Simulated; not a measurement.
# H3NO: one species, many methods

Aim: compute H3NO with functionals from several rungs and with coupled cluster, and see how far each lands from CCSD(T) at the basis-set limit for the atomisation energy.

Method: functionals in def2-TZVPP, the program's frozen cores in correlated methods; program: unnamed code, Gaussian basis.

Plan: LDA (SPW92), PBE-D4, revPBE-D4, BLYP-D4, r2SCAN-D4, B97M-V, PBE0-D4, B3LYP-D4, r2SCANh-D4, r2SCAN0-D4, HSE06-D4, BHLYP-D4, CAM-B3LYP-D4, LC-ωPBE, ωB97X-V, ωB97M-V, B2PLYP, PBE-QIDH; CCSD(T)/def2-SVP; CCSD(T)/def2-TZVPP; CCSD(T)/def2-QZVPP; extrapolation to the limit; RPA on PBE.

### 1 Structure used throughout

The geometry comes from an earlier relaxation with PBE0-D4 in a triple-zeta def2 set; it is a stationary point.

SMILES `NO`, 5 atoms, charge 0, spin multiplicity 1.

Atoms are counted from 1 here; the program's logs count them from 0.

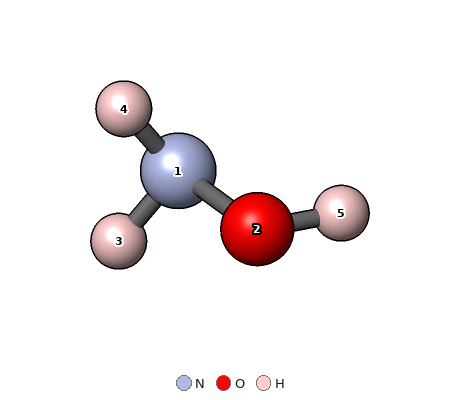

The geometry (nitrogen light blue, oxygen red, hydrogen pink); atoms are numbered from 1 in the order of the file.

### 2 LDA

This LDA is Slater exchange with PW92 correlation.

File in.yaml:

```yaml
crystal:
  periodic: [false, false, false]
  atoms:
    - {symbol: N, position_ang: [-0.164982, -0.361406, -0.321157]}
    - {symbol: O, position_ang: [0.364648, 0.665760, 0.508275]}
    - {symbol: H, position_ang: [-0.162923, -1.190111, 0.266817]}
    - {symbol: H, position_ang: [-1.141418, -0.109681, -0.446369]}
    - {symbol: H, position_ang: [1.104676, 0.995428, -0.007557]}
basis:
  gaussian: {orbitals: def2-TZVPP}
hamiltonian: {xc: lda}
output: {orbitals: {seedname: orbitals}}
```

Run with:

```
$ dft run in.yaml --threads 2 --pin off --events-out ev --progress --plain --max-ram 32768MiB --backend cpu
```

Further steps of the session: PBE-D4 (GGA); revPBE-D4 (GGA); BLYP-D4 (GGA); r2SCAN-D4 (meta-GGA); B97M-V (meta-GGA); PBE0-D4 (hybrid); B3LYP-D4 (hybrid); r2SCANh-D4 (hybrid); r2SCAN0-D4 (hybrid); HSE06-D4 (hybrid); BHLYP-D4 (hybrid); CAM-B3LYP-D4 (range-separated); LC-ωPBE (range-separated); ωB97X-V (range-separated); ωB97M-V (range-separated); B2PLYP (double hybrid); PBE-QIDH (double hybrid); CCSD(T) in def2-SVP; CCSD(T) in def2-TZVPP; CCSD(T) in def2-QZVPP; RPA on PBE orbitals.

Q: Predict the results of all the runs planned. Wanted: atomisation energy, CCSD(T)/CBS; farthest beyond LDA; mean size of error, GGA; mean size of error, meta-GGA; mean size of error, hybrid; mean size of error, range-separated; mean size of error, double hybrid; gap, smallest and largest; T1 diagnostic.

The runs gave:

| quantity | value |
| --- | --- |
| atomisation energy, CCSD(T)/CBS | 1504.2 kJ/mol |
| functionals within 7.5 kJ/mol (0.5 %) | revPBE-D4, ωB97X-V |
| farthest beyond LDA | BHLYP-D4 (-87.2 kJ/mol) |
| mean size of error, GGA | 30.1 kJ/mol |
| mean size of error, meta-GGA | 13.6 kJ/mol |
| mean size of error, hybrid | 36.6 kJ/mol |
| mean size of error, range-separated | 9.8 kJ/mol |
| mean size of error, double hybrid | 31.9 kJ/mol |
| gap, smallest and largest | 5.98 eV (BLYP-D4), 13.63 eV (LC-ωPBE) |
| T1 diagnostic | 0.0091 |
| triples share of the correlation energy | 3.4 % |

The LDA atomisation energy is off by 295.1 kJ/mol (20 %): it overbinds. PBE-D4 is off by +55.2 kJ/mol. Double hybrids carry the basis error of their MP2 part in triple zeta, and no dispersion term here, so their miss is partly the set-up's. Taken by rung, range-separated functionals do best (9.8 kJ/mol on average) and hybrid ones worst beyond LDA (36.6 kJ/mol). The gap between the best rungs is small, so their order is not settled. The mean of the hybrids holds BHLYP, with half exact exchange. Misses under about 7.5 kJ/mol are within the doubt on the reference itself, which lacks core-valence correlation, relativity and higher excitations. Hartree-Fock recovers 58 % of the binding; the rest is correlation. CCSD(T) in def2-SVP is off by -140.0 kJ/mol, which most functionals beat. The gap grows from 6.0 to 13.6 eV across the functionals, mostly with the share of exact exchange. Against the measured enthalpy of formation, CCSD(T)/CBS is off by +1.7 kJ/mol and PBE-D4 by -53.4 kJ/mol. Left out at every level are anharmonicity, which would lower the calculated values a little, and the spin-orbit lowering of the O atoms, which would raise them a little; core-valence correlation, missing in the reference, would lower it.

**Sources of the measured values.**

From Active Thermochemical Tables 1.112, for the gas of H3NO at 298.15 K: enthalpy of formation -43.48 ± 0.49 kJ/mol.

Timing: 23 of the runs behind this (inputs of 5 atoms) took 0.35 to 9 s of wall time each (median 0.85 s), on 2 threads of AMD EPYC 7R13, plus one NVIDIA H100 GPU for one of the runs. For example: CCSD(T)/def2-SVP single point, 0.45 s on 2 threads; revPBE-D4/def2-TZVPP single point, 0.5 s on 2 threads; PBE-D4/def2-TZVPP single point, 0.66 s on 2 threads; r2SCANh-D4/def2-TZVPP single point, 0.95 s on 2 threads; wB97M-V/def2-TZVPP single point, 1.8 s on 2 threads; PBE0-D4/def2-TZVP vibrational analysis, 9 s on 2 threads. This isn't a like-for-like benchmark. The hosts and some GPUs were shared with other jobs. The program was a development build.
